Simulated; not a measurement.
**Geometry relaxation of Si$_{15}$PC$_{16}$ (part 1 of 3)**

Si$_{15}$PC$_{16}$ (defect cell, 32 atoms in the cell), computed with DFT, PBE, plane waves, PAW, spin-polarised.

The structure derives from a Materials Project entry. It belongs to a series of runs on one base structure; here: P on a Si site (b), charge +0, atoms relaxed at the host's cell.

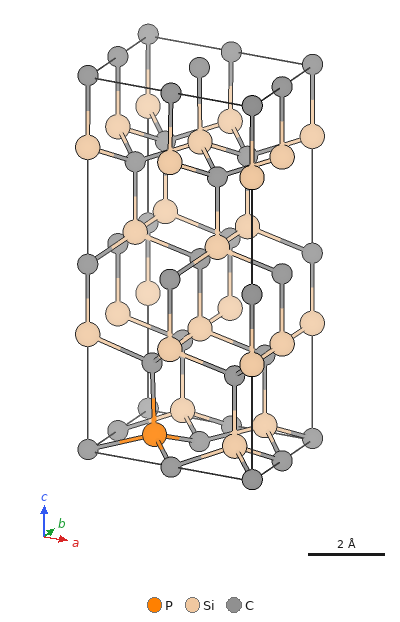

The starting structure (ball-and-stick view of the cell of the calculation, seen slightly off an axis). Near neighbours in the crystal (not all of them lie inside the picture): P has 4 C at 1.83 to 1.96 Å; Si has 4 C at 1.75 to 2.03 Å; C has 1 P at 1.83 to 1.96 Å and 3 Si at 1.75 to 2.03 Å; C has 4 Si at 1.89 to 1.90 Å.

## The input
```yaml
crystal:
  lattice:
    - [3.0941201777, -5.3591733641, 0.0]
    - [-6.1882403654, 5.8e-09, 0.0]
    - [0.0, 0.0, -10.1293391947]
  atoms:
    - { symbol: P, position: [0.3469380673, 0.1628428519, 0.054204515], spin: 0.2 }
    - { symbol: Si, position: [0.8333333333, 0.1666666667, 0.0621558118] }
    - { symbol: Si, position: [0.3333333333, 0.6666666667, 0.0621558118] }
    - { symbol: Si, position: [0.8333333333, 0.6666666667, 0.0621558118] }
    - { symbol: Si, position: [0.1666666667, 0.3333333333, 0.5621558118] }
    - { symbol: Si, position: [0.6666666667, 0.3333333333, 0.5621558118] }
    - { symbol: Si, position: [0.1666666667, 0.8333333333, 0.5621558118] }
    - { symbol: Si, position: [0.6666666667, 0.8333333333, 0.5621558118] }
    - { symbol: Si, position: [0.5, 0.5, 0.3121004438] }
    - { symbol: Si, position: [1.0, 0.5, 0.3121004438] }
    - { symbol: Si, position: [0.5, 1.0, 0.3121004438] }
    - { symbol: Si, position: [1.0, 1.0, 0.3121004438] }
    - { symbol: Si, position: [0.0, 0.0, 0.8121004438] }
    - { symbol: Si, position: [0.5, 0.0, 0.8121004438] }
    - { symbol: Si, position: [0.0, 0.5, 0.8121004438] }
    - { symbol: Si, position: [0.5, 0.5, 0.8121004438] }
    - { symbol: C, position: [0.3400264131, 0.1421685927, 0.2473940083], spin: 0.2 }
    - { symbol: C, position: [0.8333333333, 0.1666666667, 0.2501925541] }
    - { symbol: C, position: [0.3333333333, 0.6666666667, 0.2501925541] }
    - { symbol: C, position: [0.8333333333, 0.6666666667, 0.2501925541] }
    - { symbol: C, position: [0.1666666667, 0.3333333333, 0.7501925541] }
    - { symbol: C, position: [0.6666666667, 0.3333333333, 0.7501925541] }
    - { symbol: C, position: [0.1666666667, 0.8333333333, 0.7501925541] }
    - { symbol: C, position: [0.6666666667, 0.8333333333, 0.7501925541] }
    - { symbol: C, position: [0.0, 0.0, 0.4995521903] }
    - { symbol: C, position: [0.5, 0.0, 0.4995521903] }
    - { symbol: C, position: [0.0, 0.5, 0.4995521903] }
    - { symbol: C, position: [0.5, 0.5, 0.4995521903] }
    - { symbol: C, position: [0.5076290782, -0.0007714414, 0.9981161272], spin: 0.2 }
    - { symbol: C, position: [1.0013460397, 0.0006233087, 1.0043322565], spin: 0.2 }
    - { symbol: C, position: [0.4915679962, 0.5122740069, 1.0086429393], spin: 0.2 }
    - { symbol: C, position: [1.0, 0.5, 0.9995521903] }
  host:
    lattice:
      - [3.0941201827, -2.9e-09, 0.0]
      - [-1.5470600888, 2.679586682, 0.0]
      - [0.0, 0.0, 10.1293391947]
    atoms:
      - { symbol: Si, position: [0.6666666667, 0.3333333333, 0.9378441882] }
      - { symbol: Si, position: [0.3333333333, 0.6666666667, 0.4378441882] }
      - { symbol: Si, position: [0.0, 0.0, 0.6878995562] }
      - { symbol: Si, position: [0.0, 0.0, 0.1878995562] }
      - { symbol: C, position: [0.6666666667, 0.3333333333, 0.7498074459] }
      - { symbol: C, position: [0.3333333333, 0.6666666667, 0.2498074459] }
      - { symbol: C, position: [0.0, 0.0, 0.5004478097] }
      - { symbol: C, position: [0.0, 0.0, 0.0004478097] }
basis:
  ecutwfc: 420
  xc_grid: 2
kpoints:
  mp_grid: { grid: [1, 1, 1], shift: [0.0, 0.0, 0.0] }
hamiltonian:
  xc: pbe
scf:
  occupations: { method: gaussian, width: 0.01 }
output:
  forces: true
  stress: false
  eigenvalues: true
  populations: true
  charged_corrections:
    defect_position: [0.33333333, 0.16666667, 0.06215581]
    epsilon: [[10.3445, 0.0, 0.0], [0.0, 10.3445, 0.0], [0.0, 0.0, 11.0257]]
magnetization:
  spin_polarized: true
relax:
  adjacent_minimum: "off"
  f_tol: 0.025
  max_steps: 45
```

Launch command:
```bash
dft run input.yaml --threads 4 --pin off --max-ram 8192MiB --backend cpu --events-out ev --progress --plain --runs-dir out
```

## Log
```
Engine: dft, x86_64-unknown-linux-gnu
Pseudopotentials: kind: paw
Pseudopotential: P, paw, valence charge 5, recommended cutoff 420 eV (normal), P.paw
Pseudopotential: Si, paw, valence charge 4, recommended cutoff 420 eV (normal), Si.paw
Pseudopotential: C, paw, valence charge 4, recommended cutoff 420 eV (normal), C.paw
Functional definition: PBE
  parameter kappa = 0.804
  parameter beta = 0.06672455060314922
  exchange = pbe_x(kappa = kappa, mu = beta*pi^2/3)
  correlation = pbe_c(beta = beta)
Crystal: 32 atoms, lattice volume = 335.928 Å³
Basis set: ecut = 420 eV, 6603 PW (Γ), exchange–correlation on 90×90×144 points (8 copies of the dense FFT grid, shifted against one another)
Bands: 97, of which v1, the nominal top of the filled ones, is band 65 counted from 1 (64 counted from 0)
Symmetry: 1 space group operations
Space group: P1 (ITA 1), of the structure as read, at distance tolerance 7.0e-5 Å
Magnetic group: BNS 1.1 (UNI 1), of the structure as read, at distance tolerance 7.0e-5 Å
k-points: 1
Non-local potential: P, projectors of the file, l = 0: 2, l = 1: 2, l = 2: 2
Non-local potential: Si, projectors of the file, l = 0: 2, l = 1: 2, l = 2: 2
Non-local potential: C, projectors of the file, l = 0: 2, l = 1: 2, l = 2: 1
PAW form: soft (Blöchl's): semilocal exchange-correlation on the pseudo side does not see the compensation charge
PAW one-centre angular grid: P, 110 points (default); XC on 64 Gauss nodes
PAW one-centre angular grid: Si, 110 points (default); XC on 64 Gauss nodes
PAW one-centre angular grid: C, 110 points (default); XC on 64 Gauss nodes
Initial density: superposition of atomic densities (chi_scale 0.1, normalization cell)
Starting moments: Σ|m| = 1 μB on 5 of 32 sites
Initial wavefunctions: pseudopotential atomic-orbital guess
Functional: x = pbe(κ = 0.804, μ = 0.2195149727645171), c = pbe(β = 0.06672455060314922)
SCF iter   1: F=—  HF=-14325.473325 eV  |F-HF|=—  |Δ(HF+E_count)|=         —  Δρ=8.29e-2 (↑8.06e-2 ↓8.29e-2)  dr2=1.11e2  dr2_m=6.45e-2  M=1.000 μB ∫|m|=1.048 μB  β_m=0.30  ethr=3.10e-3  ⟨swp⟩=6.0  Hψ=884  notcnv=0  defer=21
preconditioner: auto → Resta (q_TF=auto, 2.326 Å⁻¹)  ε∞=4.6  [insulator: Δε(μ)=0.089 eV  Ē_g=12.070 eV  σ=0.010 eV  W_gap=1.00  n_scr=66 (ndim 8)  ℏωp=23.0 eV  f_vac=0.000  D(μ)=0.00/eV (n_scr^D=0)  ε∞_Penn≈4.6]
spin=Collinear: Resta preconditioning applied to the charge; magnetization (m = ρ↑ − ρ↓) channel mixes plain (no charge-response kernel on spin).
SCF iter   2: F=—  HF=-14301.773155 eV  |F-HF|=—  |Δ(HF+E_count)|=    2.37e1  Δρ=4.72e-2 (↑4.55e-2 ↓4.72e-2)  dr2=3.49e1  dr2_m=3.79e-2  M=1.000 μB ∫|m|=1.049 μB  β_m=0.30  ethr=3.10e-3  ⟨swp⟩=3.0  Hψ=364  notcnv=0  defer=52
SCF iter   3: F=—  HF=-14291.905969 eV  |F-HF|=—  |Δ(HF+E_count)|=    9.87e0  Δρ=1.68e-2 (↑1.67e-2 ↓1.68e-2)  dr2=2.23e0  dr2_m=2.34e-2  M=1.000 μB ∫|m|=1.066 μB  β_m=0.30  ethr=3.10e-3  ⟨swp⟩=3.5  Hψ=371  notcnv=0  defer=52
SCF iter   4: F=—  HF=-14291.650374 eV  |F-HF|=—  |Δ(HF+E_count)|=   2.56e-1  Δρ=3.93e-3 (↑3.81e-3 ↓3.93e-3)  dr2=1.08e-1  dr2_m=1.40e-2  M=1.000 μB ∫|m|=1.062 μB  β_m=0.30  ethr=1.73e-3  ⟨swp⟩=2.0  Hψ=237  notcnv=0  defer=52
SCF iter   5: F=—  HF=-14291.701436 eV  |F-HF|=—  |Δ(HF+E_count)|=   5.11e-2  Δρ=2.27e-3 (↑2.27e-3 ↓2.27e-3)  dr2=1.93e-2  dr2_m=8.49e-3  M=1.000 μB ∫|m|=1.073 μB  β_m=0.30  ethr=8.40e-5  ⟨swp⟩=3.0  Hψ=269  notcnv=0  defer=52
SCF iter   6: F=—  HF=-14291.721575 eV  |F-HF|=—  |Δ(HF+E_count)|=   2.01e-2  Δρ=1.45e-3 (↑1.45e-3 ↓1.32e-3)  dr2=2.73e-3  dr2_m=5.13e-3  M=1.000 μB ∫|m|=1.081 μB  β_m=0.30  ethr=1.49e-5  ⟨swp⟩=3.0  Hψ=292  notcnv=0  defer=52
SCF iter   7: F=—  HF=-14291.730188 eV  |F-HF|=—  |Δ(HF+E_count)|=   8.61e-3  Δρ=1.06e-3 (↑1.06e-3 ↓1.00e-3)  dr2=5.78e-4  dr2_m=3.06e-3  M=1.000 μB ∫|m|=1.088 μB  β_m=0.30  ethr=2.12e-6  ⟨swp⟩=2.5  Hψ=285  notcnv=0  defer=52
SCF iter   8: F=—  HF=-14291.734455 eV  |F-HF|=—  |Δ(HF+E_count)|=   4.27e-3  Δρ=7.75e-4 (↑7.69e-4 ↓7.75e-4)  dr2=5.76e-5  dr2_m=1.82e-3  M=1.000 μB ∫|m|=1.094 μB  β_m=0.30  ethr=4.48e-7  ⟨swp⟩=2.0  Hψ=310  notcnv=0  defer=52
Mixer restart at iter 8: flushing history
spin-set hold released at iteration 8 (site moments contracting): the magnetisation degrees of freedom join the quasi-Newton model from the next iteration; the mixer history was flushed
SCF iter   9: F=—  HF=-14291.736745 eV  |F-HF|=—  |Δ(HF+E_count)|=   2.29e-3  Δρ=5.98e-4 (↑5.96e-4 ↓5.98e-4)  dr2=3.22e-5  dr2_m=1.09e-3  M=1.000 μB ∫|m|=1.099 μB  β_m=0.65  ethr=4.47e-8  ⟨swp⟩=3.0  Hψ=322  notcnv=0  defer=52
SCF iter  10: F=—  HF=-14291.740017 eV  |F-HF|=—  |Δ(HF+E_count)|=   3.27e-3  Δρ=4.20e-5 (↑4.20e-5 ↓3.79e-5)  dr2=3.86e-6  dr2_m=4.04e-6  M=1.000 μB ∫|m|=1.118 μB  β_m=0.79  ethr=1.21e-8  ⟨swp⟩=15.5  Hψ=1508  notcnv=0
SCF iter  11: F=—  HF=-14291.740024 eV  |F-HF|=—  |Δ(HF+E_count)|=   6.78e-6  Δρ=1.49e-5 (↑1.49e-5 ↓1.14e-5)  dr2=7.81e-7  dr2_m=3.97e-7  M=1.000 μB ∫|m|=1.118 μB  β_m=0.90  ethr=2.99e-9  ⟨swp⟩=5.5  Hψ=685  notcnv=0
SCF iter  12: F=-14291.740025 eV  HF=-14291.740025 eV  |F-HF|=5.30e-8  |Δ(HF+E_count)|=   1.05e-6  Δρ=3.90e-6 (↑3.23e-6 ↓3.90e-6)  dr2=1.47e-7  dr2_m=1.35e-8  M=1.000 μB ∫|m|=1.118 μB  ethr=6.05e-10  ⟨swp⟩=4.0  Hψ=617  notcnv=0
SCF 1 converged in 12 iterations: F = -14291.740025 eV  dr2 = 1.47e-7
  greatest PAW one-centre occupation: 0.763 electrons in one spin orbital (limit 2), on the P atom at site 0 (counted from 0), in its partial waves of l = 0
relax step   1: F+E_penalty+E_count = -14291.74002464 eV  Δ(F+E_penalty+E_count) = +0.000e0 eV  max|allowed force component| = 3.612e0 eV/Å  Δτ_max = 0.0000 Å  (12 SCF iters, dr2 threshold 1.56e-5 eV, accepted)
Initial density: handed on by an earlier stage of this run
Starting moments: Σ|m| = 1 μB on 5 of 32 sites; this step starts from the density that it was given
Initial wavefunctions: those handed on with the density
iter 1 solved again at ethr=3.17e-4 eV; its pass at ethr=3.10e-3 eV (dr2=4.09e-1 eV) is discarded
SCF iter   1: F=—  HF=-14292.511356 eV  |F-HF|=—  |Δ(HF+E_count)|=         —  Δρ=5.24e-3 (↑4.74e-3 ↓5.24e-3)  dr2=4.11e-1  dr2_m=1.50e-3  M=1.000 μB ∫|m|=1.116 μB  β_m=0.30  ethr=3.17e-4  ⟨swp⟩=2.0  Hψ=703  notcnv=0  defer=53
preconditioner: auto → Resta (q_TF=auto, 2.326 Å⁻¹)  ε∞=5.4  [insulator: Δε(μ)=0.690 eV  Ē_g=10.913 eV  σ=0.010 eV  W_gap=1.00  n_scr=66 (ndim 8)  ℏωp=23.0 eV  f_vac=0.000  D(μ)=0.00/eV (n_scr^D=0)  ε∞_Penn≈5.4]
spin=Collinear: Resta preconditioning applied to the charge; magnetization (m = ρ↑ − ρ↓) channel mixes plain (no charge-response kernel on spin).
SCF iter   2: F=—  HF=-14292.437792 eV  |F-HF|=—  |Δ(HF+E_count)|=   7.36e-2  Δρ=3.55e-3 (↑3.18e-3 ↓3.55e-3)  dr2=1.77e-1  dr2_m=8.84e-4  M=1.000 μB ∫|m|=1.116 μB  β_m=0.59  ethr=3.17e-4  ⟨swp⟩=1.5  Hψ=148  notcnv=0  defer=53
SCF iter   3: F=—  HF=-14292.384143 eV  |F-HF|=—  |Δ(HF+E_count)|=   5.36e-2  Δρ=5.26e-4 (↑5.11e-4 ↓5.26e-4)  dr2=2.68e-3  dr2_m=5.21e-5  M=1.000 μB ∫|m|=1.115 μB  β_m=0.66  ethr=1.37e-4  ⟨swp⟩=3.0  Hψ=262  notcnv=0  defer=53
SCF iter   4: F=—  HF=-14292.384402 eV  |F-HF|=—  |Δ(HF+E_count)|=   2.59e-4  Δρ=1.72e-4 (↑1.72e-4 ↓1.71e-4)  dr2=3.29e-4  dr2_m=6.47e-6  M=1.000 μB ∫|m|=1.115 μB  β_m=0.75  ethr=2.08e-6  ⟨swp⟩=2.0  Hψ=298  notcnv=0  defer=53
iter 5 did not close the SCF: its close was put off for a magnetic moment that had not settled (scf_convergence_deferred on its scf_iter line)
SCF iter   5: F=-14292.384468 eV  HF=-14292.384463 eV  |F-HF|=4.31e-6  |Δ(HF+E_count)|=   6.09e-5  Δρ=3.64e-5 (↑3.64e-5 ↓3.44e-5)  dr2=1.62e-5  dr2_m=2.77e-7  M=1.000 μB ∫|m|=1.115 μB  β_m=0.86  ethr=7.75e-8  ⟨swp⟩=12.5  Hψ=1134  notcnv=0
SCF iter   6: F=-14292.384471 eV  HF=-14292.384471 eV  |F-HF|=1.25e-7  |Δ(HF+E_count)|=   7.95e-6  Δρ=1.00e-5 (↑1.00e-5 ↓9.54e-6)  dr2=1.27e-6  dr2_m=9.69e-9  M=1.000 μB ∫|m|=1.115 μB  ethr=1.26e-8  ⟨swp⟩=3.0  Hψ=651  notcnv=0
SCF 2 converged in 6 iterations: F = -14292.384471 eV  dr2 = 1.27e-6
  greatest PAW one-centre occupation: 0.759 electrons in one spin orbital (limit 2), on the P atom at site 0 (counted from 0), in its partial waves of l = 0
relax step   2: F+E_penalty+E_count = -14292.38447144 eV  Δ(F+E_penalty+E_count) = -6.444e-1 eV  max|allowed force component| = 2.071e0 eV/Å  Δτ_max = 0.0977 Å  (6 SCF iters, dr2 threshold 1.00e-4 eV, accepted)
SCF iter   1: F=—  HF=-14292.811868 eV  |F-HF|=—  |Δ(HF+E_count)|=         —  Δρ=4.88e-3 (↑4.26e-3 ↓4.88e-3)  dr2=4.15e-1  dr2_m=1.13e-3  M=1.000 μB ∫|m|=1.117 μB  β_m=0.30  ethr=1.58e-3  ⟨swp⟩=4.0  Hψ=413  notcnv=0  defer=54
preconditioner: auto → Resta (q_TF=auto, 2.326 Å⁻¹)  ε∞=5.4  [insulator: Δε(μ)=0.752 eV  Ē_g=10.945 eV  σ=0.010 eV  W_gap=1.00  n_scr=66 (ndim 8)  ℏωp=23.0 eV  f_vac=0.000  D(μ)=0.00/eV (n_scr^D=0)  ε∞_Penn≈5.4]
spin=Collinear: Resta preconditioning applied to the charge; magnetization (m = ρ↑ − ρ↓) channel mixes plain (no charge-response kernel on spin).
SCF iter   2: F=—  HF=-14292.734116 eV  |F-HF|=—  |Δ(HF+E_count)|=   7.78e-2  Δρ=3.23e-3 (↑2.79e-3 ↓3.23e-3)  dr2=1.64e-1  dr2_m=7.38e-4  M=1.000 μB ∫|m|=1.117 μB  β_m=0.56  ethr=3.22e-4  ⟨swp⟩=1.5  Hψ=225  notcnv=0  defer=54
SCF iter   3: F=—  HF=-14292.683432 eV  |F-HF|=—  |Δ(HF+E_count)|=   5.07e-2  Δρ=4.39e-4 (↑4.39e-4 ↓3.71e-4)  dr2=1.70e-3  dr2_m=8.24e-5  M=1.000 μB ∫|m|=1.118 μB  β_m=0.68  ethr=1.27e-4  ⟨swp⟩=3.0  Hψ=251  notcnv=0  defer=54
SCF iter   4: F=—  HF=-14292.683574 eV  |F-HF|=—  |Δ(HF+E_count)|=   1.42e-4  Δρ=1.26e-4 (↑1.26e-4 ↓1.14e-4)  dr2=1.77e-4  dr2_m=5.52e-6  M=1.000 μB ∫|m|=1.118 μB  β_m=0.74  ethr=1.32e-6  ⟨swp⟩=2.5  Hψ=272  notcnv=0  defer=54
iter 5 did not close the SCF: its close was put off for a magnetic moment that had not settled (scf_convergence_deferred on its scf_iter line)
SCF iter   5: F=-14292.683585 eV  HF=-14292.683584 eV  |F-HF|=1.60e-6  |Δ(HF+E_count)|=   9.67e-6  Δρ=3.24e-5 (↑3.21e-5 ↓3.24e-5)  dr2=1.22e-5  dr2_m=2.39e-7  M=1.000 μB ∫|m|=1.118 μB  β_m=0.81  ethr=7.75e-8  ⟨swp⟩=11.5  Hψ=1183  notcnv=0
SCF iter   6: F=-14292.683587 eV  HF=-14292.683587 eV  |F-HF|=1.80e-7  |Δ(HF+E_count)|=   3.52e-6  Δρ=8.63e-6 (↑7.64e-6 ↓8.63e-6)  dr2=7.93e-7  dr2_m=1.75e-8  M=1.000 μB ∫|m|=1.118 μB  ethr=9.45e-9  ⟨swp⟩=3.0  Hψ=621  notcnv=0
SCF 3 converged in 6 iterations: F = -14292.683587 eV  dr2 = 7.93e-7
  greatest PAW one-centre occupation: 0.756 electrons in one spin orbital (limit 2), on the P atom at site 0 (counted from 0), in its partial waves of l = 0
relax step   3: F+E_penalty+E_count = -14292.68358731 eV  Δ(F+E_penalty+E_count) = -2.991e-1 eV  max|allowed force component| = 5.432e-1 eV/Å  Δτ_max = 0.0775 Å  (6 SCF iters, dr2 threshold 1.00e-4 eV, accepted)
```

Time and hardware: the PBE relaxation behind this (32 atoms in its input) took 27 s (wall time) on 4 threads of Intel Xeon at 2.5 GHz (Skylake/Cascade Lake), with a peak memory of 0.59 GiB. The machine was shared, so the time is rough. The program was a development build.
